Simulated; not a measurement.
# V_Sr in SrAl2S4 (Cccm), charge 0

One charge state (0) of a vacancy in SrAl2S4 (Cccm), run in a cell of 56 host atoms with 1 Sr taken out.

Main program and level: unnamed code; plane-wave PAW DFT, PBEsol; relaxation and single points of a defect supercell.

## (1) The structure

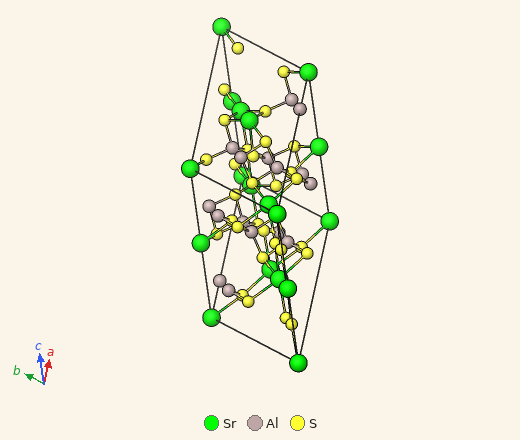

The starting structure, seen from a free direction (strontium green, aluminium light grey, sulfur yellow). Bonds to atoms that aren't drawn are left out. Some periodic images of atoms are drawn too.

The cell holds 55 atoms: 7 Sr, 16 Al and 32 S. Its edges and angles: a = 14.695 Å, b = 11.978 Å, c = 11.937 Å, α = 75.8°, β = 52.2°, γ = 52.0°. It derives from SrAl2S4 (space group Cccm). Nearest the centre at fractional (0.875, 0.375, 0.125): S30 at 3.07 Å, S26 at 3.07 Å, S34 at 3.07 Å, S37 at 3.07 Å, S46 at 3.11 Å, S42 at 3.11 Å, S43 at 3.11 Å, S44 at 3.11 Å.

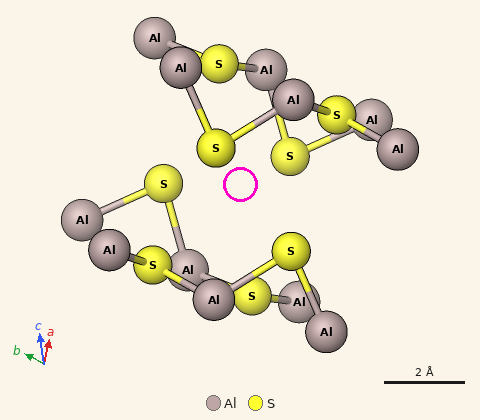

The atoms within 5 Å of the centre. A ring marks the centre wherever it is empty.

Known beforehand: the electronic dielectric constant, (5.15, 4.65, 4.64), and the static one, (9.32, 8.46, 7.92), from a response run on this crystal (DFPT, PBEsol) at that run's own cell.

The cell's shortest repeat is 11.8 Å.

The run is spin-polarised, with the moment locked to 2 μB.

## (2) Relaxing the atoms, PBEsol

Random displacements of about 0.05 Å break the site symmetry at the start, so that the relaxation can reach a distorted minimum if there is one. Forces are taken at one point at (¼, ¼, ¼). The moment is locked at 2 μB to get this spin state; other moments, where tried, are runs of their own.

File q0_M2.relax/input.yaml:

```yaml
crystal:
  lattice:
    - [0.0, 10.36681709, 10.41477452]
    - [5.91708563, 0.0, 10.41477452]
    - [5.91708563, 10.36681709, 0.0]
  atoms:
    - { symbol: Sr, position: [0.375, 0.875, 0.125] }
    - { symbol: Sr, position: [0.375, 0.875, 0.625] }
    - { symbol: Sr, position: [0.875, 0.375, 0.125] }
    - { symbol: Sr, position: [0.875, 0.375, 0.625] }
    - { symbol: Sr, position: [0.125, 0.625, 0.375] }
    - { symbol: Sr, position: [0.125, 0.625, 0.875] }
    - { symbol: Sr, position: [0.625, 0.125, 0.375] }
    - { symbol: Sr, position: [0.625, 0.125, 0.875] }
    - { symbol: Al, position: [0.11860939, 0.88139061, 0.11981368] }
    - { symbol: Al, position: [0.11860939, 0.88139061, 0.61981368] }
    - { symbol: Al, position: [0.61860939, 0.38139061, 0.11981368] }
    - { symbol: Al, position: [0.61860939, 0.38139061, 0.61981368] }
    - { symbol: Al, position: [0.38139061, 0.61860939, 0.38018632] }
    - { symbol: Al, position: [0.38139061, 0.61860939, 0.88018632] }
    - { symbol: Al, position: [0.88139061, 0.11860939, 0.38018632] }
    - { symbol: Al, position: [0.88139061, 0.11860939, 0.88018632] }
    - { symbol: Al, position: [0.36981368, 0.13018632, 0.36860939] }
    - { symbol: Al, position: [0.36981368, 0.13018632, 0.86860939] }
    - { symbol: Al, position: [0.86981368, 0.63018632, 0.36860939] }
    - { symbol: Al, position: [0.86981368, 0.63018632, 0.86860939] }
    - { symbol: Al, position: [0.13018632, 0.36981368, 0.13139061] }
    - { symbol: Al, position: [0.13018632, 0.36981368, 0.63139061] }
    - { symbol: Al, position: [0.63018632, 0.86981368, 0.13139061] }
    - { symbol: Al, position: [0.63018632, 0.86981368, 0.63139061] }
    - { symbol: S, position: [0.32363615, 0.67636385, 0.09106717] }
    - { symbol: S, position: [0.32363615, 0.67636385, 0.59106717] }
    - { symbol: S, position: [0.82363615, 0.17636385, 0.09106717] }
    - { symbol: S, position: [0.82363615, 0.17636385, 0.59106717] }
    - { symbol: S, position: [0.17636385, 0.82363615, 0.40893283] }
    - { symbol: S, position: [0.17636385, 0.82363615, 0.90893283] }
    - { symbol: S, position: [0.67636385, 0.32363615, 0.40893283] }
    - { symbol: S, position: [0.67636385, 0.32363615, 0.90893283] }
    - { symbol: S, position: [0.34106717, 0.15893283, 0.07363615] }
    - { symbol: S, position: [0.34106717, 0.15893283, 0.57363615] }
    - { symbol: S, position: [0.84106717, 0.65893283, 0.07363615] }
    - { symbol: S, position: [0.84106717, 0.65893283, 0.57363615] }
    - { symbol: S, position: [0.15893283, 0.34106717, 0.42636385] }
    - { symbol: S, position: [0.15893283, 0.34106717, 0.92636385] }
    - { symbol: S, position: [0.65893283, 0.84106717, 0.42636385] }
    - { symbol: S, position: [0.65893283, 0.84106717, 0.92636385] }
    - { symbol: S, position: [0.41743096, 0.91743096, 0.33256904] }
    - { symbol: S, position: [0.41743096, 0.91743096, 0.83256904] }
    - { symbol: S, position: [0.91743096, 0.41743096, 0.33256904] }
    - { symbol: S, position: [0.91743096, 0.41743096, 0.83256904] }
    - { symbol: S, position: [0.08256904, 0.08256904, 0.16743096] }
    - { symbol: S, position: [0.08256904, 0.08256904, 0.66743096] }
    - { symbol: S, position: [0.58256904, 0.58256904, 0.16743096] }
    - { symbol: S, position: [0.58256904, 0.58256904, 0.66743096] }
    - { symbol: S, position: [0.08256904, 0.58256904, 0.16743096] }
    - { symbol: S, position: [0.08256904, 0.58256904, 0.66743096] }
    - { symbol: S, position: [0.58256904, 0.08256904, 0.16743096] }
    - { symbol: S, position: [0.58256904, 0.08256904, 0.66743096] }
    - { symbol: S, position: [0.41743096, 0.41743096, 0.33256904] }
    - { symbol: S, position: [0.41743096, 0.41743096, 0.83256904] }
    - { symbol: S, position: [0.91743096, 0.91743096, 0.33256904] }
    - { symbol: S, position: [0.91743096, 0.91743096, 0.83256904] }
  supercell: [1, 1, 1]
  defects: [{ vacancy: 2 }]
basis:
  ecutwfc: 420
  xc_grid: 2
hamiltonian:
  xc: pbesol
kpoints:
  mp_grid: { grid: [1, 1, 1], shift: [0.25, 0.25, 0.25] }
magnetization:
  spin_polarized: true
  initial_magnetization: 2
  spin_locking: { lock_magnetization: hard }
scf:
  occupations: { method: fixed }
  max_iter: 100
output:
  forces: true
  charged_corrections: { epsilon: [5.15, 4.65, 4.64], static_epsilon: [9.32, 8.46, 7.92] }
relax:
  f_tol: 0.02
  max_steps: 80
  random_displacement: { amplitude: 0.05, seed: 7224 }
checkpoint:
  write: "../q0_M2.relax.run"
  compress: false
  write_wavefunctions: true
  write_every: 100000
```

Command:

```bash
> dft run input.yaml --threads 4 --pin off --max-ram 7536MiB --backend cpu --events-out ev --progress --plain --runs-dir out
```

Numbers of over 12 decimals in the logs are rounded to 6 here.

Log:

```text
[... repeated set-up lines and file paths are left out, and long positions are rounded to six places ...]
Engine: dft, aarch64-unknown-linux-gnu
Pseudopotentials: kind: paw
Pseudopotential: Sr, paw, valence charge 10, recommended cutoff 420 eV (normal), Sr.paw
Pseudopotential: Al, paw, valence charge 3, recommended cutoff 420 eV (normal), Al.paw
Pseudopotential: S, paw, valence charge 6, recommended cutoff 420 eV (normal), S.paw
Functional definition: PBEsol
  exchange = pbesol_x
  correlation = pbesol_c
Crystal: 55 atoms, lattice volume = 1277.713 Å³
Basis set: ecut = 420 eV, 24919 PW (Γ), exchange–correlation on 200×162×160 points (8 copies of the dense FFT grid, shifted against one another)
Bands: 211, of which v1, the nominal top of the filled ones, is band 155 counted from 1 (154 counted from 0)
Symmetry: 1 space group operations
k-points: 1
Non-local potential: Sr, projectors of the file, l = 0: 3, l = 1: 2, l = 2: 2
Non-local potential: Al, projectors of the file, l = 0: 2, l = 1: 2, l = 2: 1
Non-local potential: S, projectors of the file, l = 0: 2, l = 1: 2, l = 2: 2
PAW form: soft (Blöchl's): semilocal exchange-correlation on the pseudo side does not see the compensation charge
PAW frozen core: Sr, regenerated for the run's functional, and the local potential with it (the file was generated under x = pbe(κ = 0.804, μ = 0.219515), c = pbe(β = 0.066725))
PAW frozen core: Al, regenerated for the run's functional, and the local potential with it (the file was generated under x = pbe(κ = 0.804, μ = 0.219515), c = pbe(β = 0.066725))
PAW frozen core: S, regenerated for the run's functional, and the local potential with it (the file was generated under x = pbe(κ = 0.804, μ = 0.219515), c = pbe(β = 0.066725))
PAW one-centre angular grid: Sr, 110 points (default); XC on 64 Gauss nodes
PAW one-centre angular grid: Al, 110 points (default); XC on 64 Gauss nodes
PAW one-centre angular grid: S, 110 points (default); XC on 64 Gauss nodes
Initial density: superposition of atomic densities (chi_scale 0.1, normalization cell, long waves kept (reshape's long-wave potential 0.25 eV rms))
Starting moments: Σ|m| = 2 μB on 55 of 55 sites
Initial wavefunctions: pseudopotential atomic-orbital guess
Functional: x = pbesol(κ = 0.804, μ = 0.123457), c = pbesol(β = 0.046)
SCF iter   1: F=—  HF=-61241.464009 eV  |F-HF|=—  |Δ(HF+E_count)|=         —  Δρ=1.95e-2 (↑1.85e-2 ↓1.95e-2)  dr2=3.75e1  dr2_m=8.99e-2  M=2.000 μB ∫|m|=2.013 μB  β_m=0.30  ethr=3.10e-3  ⟨swp⟩=8.0  Hψ=2002  notcnv=0  defer=106
preconditioner: auto → Resta (q_TF=auto, 2.155 Å⁻¹)  ε∞=4.0  [insulator: Δε(μ)=0.066 eV  Ē_g=9.549 eV  n_scr=192 (ndim 8)  ℏωp=16.6 eV  f_vac=0.010  ε∞_Penn≈4.0]
spin=Collinear: Resta preconditioning applied to the charge; magnetization (m = ρ↑ − ρ↓) channel mixes plain (no charge-response kernel on spin).
SCF iter   2: F=—  HF=-61234.775239 eV  |F-HF|=—  |Δ(HF+E_count)|=    6.69e0  Δρ=1.35e-2 (↑1.31e-2 ↓1.35e-2)  dr2=1.72e1  dr2_m=3.84e-2  M=2.000 μB ∫|m|=2.015 μB  β_m=0.61  ethr=3.10e-3  ⟨swp⟩=3.5  Hψ=756  notcnv=0  defer=108
SCF iter   3: F=—  HF=-61229.112172 eV  |F-HF|=—  |Δ(HF+E_count)|=    5.66e0  Δρ=7.21e-3 (↑2.96e-3 ↓7.21e-3)  dr2=3.17e0  dr2_m=1.09e-1  M=2.000 μB ∫|m|=2.161 μB  β_m=0.58  ethr=3.10e-3  ⟨swp⟩=3.5  Hψ=875  notcnv=0  defer=108
SCF iter   4: F=—  HF=-61228.861333 eV  |F-HF|=—  |Δ(HF+E_count)|=   2.51e-1  Δρ=3.81e-3 (↑1.85e-3 ↓3.81e-3)  dr2=8.66e-1  dr2_m=2.84e-2  M=2.000 μB ∫|m|=2.116 μB  β_m=0.58  ethr=1.02e-3  ⟨swp⟩=2.5  Hψ=444  notcnv=0  defer=108
SCF iter   5: F=—  HF=-61228.860391 eV  |F-HF|=—  |Δ(HF+E_count)|=   9.43e-4  Δρ=2.97e-3 (↑9.12e-4 ↓2.97e-3)  dr2=5.21e-1  dr2_m=2.07e-2  M=2.000 μB ∫|m|=2.126 μB  β_m=0.50  ethr=2.79e-4  ⟨swp⟩=3.0  Hψ=490  notcnv=0  defer=108
SCF iter   6: F=—  HF=-61228.830306 eV  |F-HF|=—  |Δ(HF+E_count)|=   3.01e-2  Δρ=7.38e-4 (↑5.45e-4 ↓7.38e-4)  dr2=3.19e-2  dr2_m=7.58e-4  M=2.000 μB ∫|m|=2.115 μB  β_m=0.57  ethr=1.68e-4  ⟨swp⟩=2.5  Hψ=331  notcnv=0  defer=108
SCF iter   7: F=—  HF=-61228.843689 eV  |F-HF|=—  |Δ(HF+E_count)|=   1.34e-2  Δρ=5.04e-4 (↑2.39e-4 ↓5.04e-4)  dr2=1.56e-2  dr2_m=5.19e-4  M=2.000 μB ∫|m|=2.120 μB  β_m=0.56  ethr=1.03e-5  ⟨swp⟩=3.5  Hψ=530  notcnv=0  defer=108
SCF iter   8: F=—  HF=-61228.848929 eV  |F-HF|=—  |Δ(HF+E_count)|=   5.24e-3  Δρ=2.65e-4 (↑1.39e-4 ↓2.65e-4)  dr2=4.80e-3  dr2_m=1.39e-4  M=2.000 μB ∫|m|=2.121 μB  β_m=0.60  ethr=5.02e-6  ⟨swp⟩=2.5  Hψ=451  notcnv=0  defer=108
SCF iter   9: F=—  HF=-61228.852970 eV  |F-HF|=—  |Δ(HF+E_count)|=   4.04e-3  Δρ=1.09e-4 (↑7.21e-5 ↓1.09e-4)  dr2=9.94e-4  dr2_m=1.59e-5  M=2.000 μB ∫|m|=2.121 μB  β_m=0.65  ethr=1.55e-6  ⟨swp⟩=2.5  Hψ=549  notcnv=0  defer=108
SCF iter  10: F=—  HF=-61228.854481 eV  |F-HF|=—  |Δ(HF+E_count)|=   1.51e-3  Δρ=7.94e-5 (↑3.12e-5 ↓7.94e-5)  dr2=3.76e-4  dr2_m=1.36e-5  M=2.000 μB ∫|m|=2.121 μB  β_m=0.62  ethr=3.21e-7  ⟨swp⟩=2.5  Hψ=520  notcnv=0  defer=108
SCF iter  11: F=—  HF=-61228.854776 eV  |F-HF|=—  |Δ(HF+E_count)|=   2.95e-4  Δρ=3.86e-5 (↑1.86e-5 ↓3.86e-5)  dr2=8.25e-5  dr2_m=2.97e-6  M=2.000 μB ∫|m|=2.121 μB  β_m=0.61  ethr=1.21e-7  ⟨swp⟩=2.0  Hψ=518  notcnv=0  defer=108
SCF iter  12: F=—  HF=-61228.854840 eV  |F-HF|=—  |Δ(HF+E_count)|=   6.44e-5  Δρ=2.14e-5 (↑1.02e-5 ↓2.14e-5)  dr2=2.73e-5  dr2_m=9.63e-7  M=2.000 μB ∫|m|=2.121 μB  β_m=0.61  ethr=2.66e-8  ⟨swp⟩=2.0  Hψ=509  notcnv=0  defer=108
SCF iter  13: F=—  HF=-61228.854856 eV  |F-HF|=—  |Δ(HF+E_count)|=   1.62e-5  Δρ=1.35e-5 (↑6.10e-6 ↓1.35e-5)  dr2=1.05e-5  dr2_m=4.11e-7  M=2.000 μB ∫|m|=2.121 μB  β_m=0.63  ethr=3.23e-9  ⟨swp⟩=4.0  Hψ=1158  notcnv=0
SCF iter  14: F=—  HF=-61228.854861 eV  |F-HF|=—  |Δ(HF+E_count)|=   4.94e-6  Δρ=9.09e-6 (↑2.68e-6 ↓9.09e-6)  dr2=4.70e-6  dr2_m=1.88e-7  M=2.000 μB ∫|m|=2.121 μB  β_m=0.51  ethr=3.23e-9  ⟨swp⟩=3.0  Hψ=944  notcnv=0
SCF iter  15: F=-61228.854862 eV  HF=-61228.854862 eV  |F-HF|=8.16e-8  |Δ(HF+E_count)|=   2.77e-7  Δρ=2.60e-6 (↑1.46e-6 ↓2.60e-6)  dr2=3.37e-7  dr2_m=1.24e-8  M=2.000 μB ∫|m|=2.121 μB  ethr=1.52e-9  ⟨swp⟩=3.0  Hψ=866  notcnv=0
SCF 1 converged in 15 iterations: F = -61228.854862 eV  dr2 = 3.37e-7
  greatest PAW one-centre occupation: 0.986 electrons in one spin orbital (limit 2), on the Sr atom at site 2 (counted from 0), in its partial waves of l = 0
relax step   1: F+E_penalty+E_count = -61228.85486176 eV  Δ(F+E_penalty+E_count) = +0.000e0 eV  max|allowed force component| = 1.038e0 eV/Å  Δτ_max = 0.0000 Å  (15 SCF iters, dr2 threshold 1.00e-5 eV, accepted)
[... the SCF cycles and remarks between the steps are left out from here to the last step ...]
relax step   2: F+E_penalty+E_count = -61229.37079403 eV  Δ(F+E_penalty+E_count) = -5.159e-1 eV  max|allowed force component| = 4.453e-1 eV/Å  Δτ_max = 0.0978 Å  (9 SCF iters, dr2 threshold 6.73e-5 eV, accepted)
relax step   3: F+E_penalty+E_count = -61229.49142866 eV  Δ(F+E_penalty+E_count) = -1.206e-1 eV  max|allowed force component| = 4.791e-2 eV/Å  Δτ_max = 0.0599 Å  (9 SCF iters, dr2 threshold 1.24e-5 eV, accepted)
relax step   4: F+E_penalty+E_count = -61229.49329511 eV  Δ(F+E_penalty+E_count) = -1.866e-3 eV  max|allowed force component| = 3.929e-2 eV/Å  Δτ_max = 0.0236 Å  (12 SCF iters, accepted)
relax step   5: F+E_penalty+E_count = -61229.49327158 eV  Δ(F+E_penalty+E_count) = +2.353e-5 eV  max|allowed force component| = 4.840e-2 eV/Å  Δτ_max = 0.0219 Å  (11 SCF iters, rejected (line search))
SCF iter   1: F=—  HF=-61229.494498 eV  |F-HF|=—  |Δ(HF+E_count)|=         —  Δρ=2.13e-4 (↑1.73e-4 ↓2.13e-4)  dr2=2.34e-3  dr2_m=5.91e-5  M=2.000 μB ∫|m|=2.126 μB  β_m=0.30  ethr=6.17e-6  ⟨swp⟩=5.5  Hψ=1053  notcnv=0  defer=108
SCF iter   2: F=—  HF=-61229.494215 eV  |F-HF|=—  |Δ(HF+E_count)|=   2.83e-4  Δρ=1.28e-4 (↑1.24e-4 ↓1.28e-4)  dr2=7.45e-4  dr2_m=9.73e-6  M=2.000 μB ∫|m|=2.126 μB  β_m=0.41  ethr=7.56e-7  ⟨swp⟩=1.0  Hψ=438  notcnv=0  defer=108
SCF iter   3: F=—  HF=-61229.494097 eV  |F-HF|=—  |Δ(HF+E_count)|=   1.19e-4  Δρ=8.43e-5 (↑7.40e-5 ↓8.43e-5)  dr2=3.38e-4  dr2_m=8.01e-6  M=2.000 μB ∫|m|=2.126 μB  β_m=0.59  ethr=2.40e-7  ⟨swp⟩=2.0  Hψ=608  notcnv=0  defer=107
SCF iter   4: F=—  HF=-61229.494058 eV  |F-HF|=—  |Δ(HF+E_count)|=   3.89e-5  Δρ=4.72e-5 (↑1.31e-5 ↓4.72e-5)  dr2=1.21e-4  dr2_m=5.58e-6  M=2.000 μB ∫|m|=2.126 μB  β_m=0.49  ethr=1.09e-7  ⟨swp⟩=3.0  Hψ=736  notcnv=0  defer=100
SCF iter   5: F=—  HF=-61229.494076 eV  |F-HF|=—  |Δ(HF+E_count)|=   1.81e-5  Δρ=1.53e-5 (↑9.01e-6 ↓1.53e-5)  dr2=1.39e-5  dr2_m=4.49e-7  M=2.000 μB ∫|m|=2.126 μB  β_m=0.52  ethr=3.89e-8  ⟨swp⟩=1.5  Hψ=330  notcnv=0  defer=100
SCF iter   6: F=—  HF=-61229.495079 eV  |F-HF|=—  |Δ(HF+E_count)|=   1.00e-3  Δρ=8.00e-6 (↑4.05e-6 ↓8.00e-6)  dr2=3.90e-6  dr2_m=1.19e-7  M=2.000 μB ∫|m|=2.126 μB  β_m=0.48  ethr=4.47e-9  ⟨swp⟩=2.5  Hψ=498  notcnv=0  defer=100
SCF iter   7: F=—  HF=-61229.495079 eV  |F-HF|=—  |Δ(HF+E_count)|=   1.12e-7  Δρ=2.19e-6 (↑1.92e-6 ↓2.19e-6)  dr2=1.99e-7  dr2_m=5.36e-9  M=2.000 μB ∫|m|=2.126 μB  β_m=0.58  ethr=1.26e-9  ⟨swp⟩=2.0  Hψ=435  notcnv=0  defer=100
iter 8 did not close the SCF: its close was put off for a magnetic moment that had not settled (scf_convergence_deferred on its scf_iter line)
SCF iter   8: F=-61229.495079 eV  HF=-61229.495079 eV  |F-HF|=2.38e-8  |Δ(HF+E_count)|=   1.26e-7  Δρ=8.91e-7 (↑7.31e-7 ↓8.91e-7)  dr2=4.76e-8  dr2_m=9.28e-10  M=2.000 μB ∫|m|=2.126 μB  β_m=0.68  ethr=3.23e-11  ⟨swp⟩=3.5  Hψ=1056  notcnv=0
SCF iter   9: F=-61229.495079 eV  HF=-61229.495079 eV  |F-HF|=4.90e-9  |Δ(HF+E_count)|=   3.43e-8  Δρ=2.89e-7 (↑2.22e-7 ↓2.89e-7)  dr2=7.53e-9  dr2_m=7.48e-11  M=2.000 μB ∫|m|=2.126 μB  ethr=1.54e-11  ⟨swp⟩=2.0  Hψ=1048  notcnv=0
SCF 6 converged in 9 iterations: F = -61229.495079 eV  dr2 = 7.53e-9
relax step   6: F+E_penalty+E_count = -61229.49507933 eV  Δ(F+E_penalty+E_count) = -1.784e-3 eV  max|allowed force component| = 1.033e-2 eV/Å  Δτ_max = 0.0109 Å  (9 SCF iters, accepted)
NSCF: frozen V_eff on 1 k-points
the band table was solved once a step of the walk had ended and its energy, with any forces and stress, was formed, with the checks that follow a solve (2410 applications of the Hamiltonian). They found nothing against the state; [...]
SCF converged after 9 iterations
Stability checked in part: among states of this total moment the steps that led to this state did not find it unstable. No probe was made; neither looks for a lower state of another moment (fixed_total_moment; see scf.lower_state_search)
Magnetization: 2.0000 μB (156.0000 up, 154.0000 down)
Absolute magnetization: 2.1243 μB (∫|ρ↑−ρ↓|, with the PAW one-centre terms)
Spin contamination: 0.0015 ħ² per cell (⟨S²⟩ above its minimum at these occupations)
Per-site moments (μB) at R_I (Å): [(0.00386309, 1.264933), (0.0016845, 1.271240), (0.00423282, 1.266792), [... 52 left out ...]
Free energy (F): -61229.495079 eV
Harris-Foulkes:  -61229.495079 eV  (|F-HF|=4.90e-9)
Internal energy: -61229.495079 eV  (E = F + TS)
E sigma→0 (E₀):  -61229.495079 eV
Fermi energy:    4.012981 (↑ 3.986819, ↓ 4.012981) eV
--- Per-component energies (eV) ---
  E_band       = -979.483931
  E_kinetic    = 5530.208485
  E_local      = -10105.714048  (includes V_loc(G=0)·N_el)
  E_nonlocal   = 2500.630194
  E_hartree    = 3009.375600
  E_xc         = -4923.346200
  E_vxc        = -4412.793773  (∫ρ·V_xc dr)
  E_paw        = -44482.836949  (= ΣΔE_a)
  E_vpaw       = -510.566009  (= ΣTr[D̂ρ^β])
  E_aug_tail   = 0.000001  (compensation charges beyond the density's cutoff)
  E_ewald      = -12761.041196
  E_core_change = 3.229034  (= ΣΔE_core)
  E_smearing   = -0.000000  (= −TS)
  E_closure    = 0.000000  (closes the sum)
  Σ components = -61229.495079   (vs F -61229.495079, Δ=0.00e0)
--- Forces (eV/Å), atoms counted from 1 ---
  atom   1  Sr     0.00122510    -0.00585543     0.00130520
  atom   2  Sr     0.00112732     0.00065378     0.00297207
  [... 7 atoms left out ...]
  atom  10  Al    -0.00718660     0.00146385    -0.00246515
  [... 9 atoms left out ...]
  atom  20  Al     0.00571540     0.00441893    -0.00374401
  [... 5 atoms left out ...]
  atom  26  S      0.00284384     0.00117417     0.00173847
  [... 3 atoms left out ...]
  atom  30  S      0.00165341     0.00288804    -0.00141752
  [... 3 atoms left out ...]
  atom  34  S     -0.00278417    -0.00149786    -0.00115757
  [... 2 atoms left out ...]
  atom  37  S     -0.00494750    -0.00170172     0.00159741
  [... 4 atoms left out ...]
  atom  42  S      0.00264255    -0.00113623     0.00360788
  atom  43  S     -0.00150483    -0.00123694    -0.00145232
  atom  44  S     -0.00484696     0.00059641    -0.00325527
  [... 1 atom left out ...]
  atom  46  S     -0.00103543    -0.00214978     0.00129596
  [... 9 atoms left out ...]
  max |Σ_I F_I| component: 2.34e-5 eV/Å
--- Band table (eV) ---
  k-point 0 ↑: bands = ["-29.5507", "-29.5352", "-29.5006", "-29.4362", [... 203 left out ...] "10.3706", "10.4238", "10.4548", "10.4721"]
  k-point 0 ↓: bands = ["-29.5497", "-29.5346", "-29.4999", "-29.4342", [... 203 left out ...] "10.3882", "10.4385", "10.4739", "10.4881"]
--- Relaxed structure (6 steps of the walk, 5 accepted, 0 SCFs on fresh bases) ---
  F+E_penalty+E_count = -61229.49507933 eV   max|allowed force component| = 1.033e-2 eV/Å
  atoms:
    - { symbol: Sr, position: [0.375325, 0.876611, 0.124474] }
    - { symbol: Sr, position: [0.374939, 0.875258, 0.625011] }
    [... 7 atoms left out ...]
    - { symbol: Al, position: [0.626189, 0.381739, 0.119232] }
    [... 9 atoms left out ...]
    - { symbol: Al, position: [0.124461, 0.369760, 0.130233] }
    [... 5 atoms left out ...]
    - { symbol: S, position: [0.826138, 0.171776, 0.091123] }
    [... 3 atoms left out ...]
    - { symbol: S, position: [0.670706, 0.327723, 0.411256] }
    [... 3 atoms left out ...]
    - { symbol: S, position: [0.840806, 0.660897, 0.077000] }
    [... 2 atoms left out ...]
    - { symbol: S, position: [0.161534, 0.341110, 0.921201] }
    [... 4 atoms left out ...]
    - { symbol: S, position: [0.915802, 0.417154, 0.336978] }
    - { symbol: S, position: [0.916969, 0.415702, 0.830573] }
    - { symbol: S, position: [0.088069, 0.080710, 0.164455] }
    [... 1 atom left out ...]
    - { symbol: S, position: [0.579541, 0.588822, 0.166910] }
    [... 9 atoms left out ...]
```

Elapsed: 3.1 min, on 4 threads of Arm Neoverse V1, shared host; peak memory 3 GiB.

[end of part 1 of 2]

[Logs are printed without paths, hosts, clocks, repeated set-up lines and the standing remarks that a program may print on its own settings, such as how far it seeks lower states.]

[Hosts, paths, dates, database ids (printed as entryN), source tags and the programs' standing remarks are cut or masked in the printed files.]

[A defect's name tells the site on which it was built; relaxed atoms can leave that site.]

[For some hosts the program warned that the k-mesh of the response run may be too coarse for force constants and the static dielectric constant; such warnings are not shown here.]
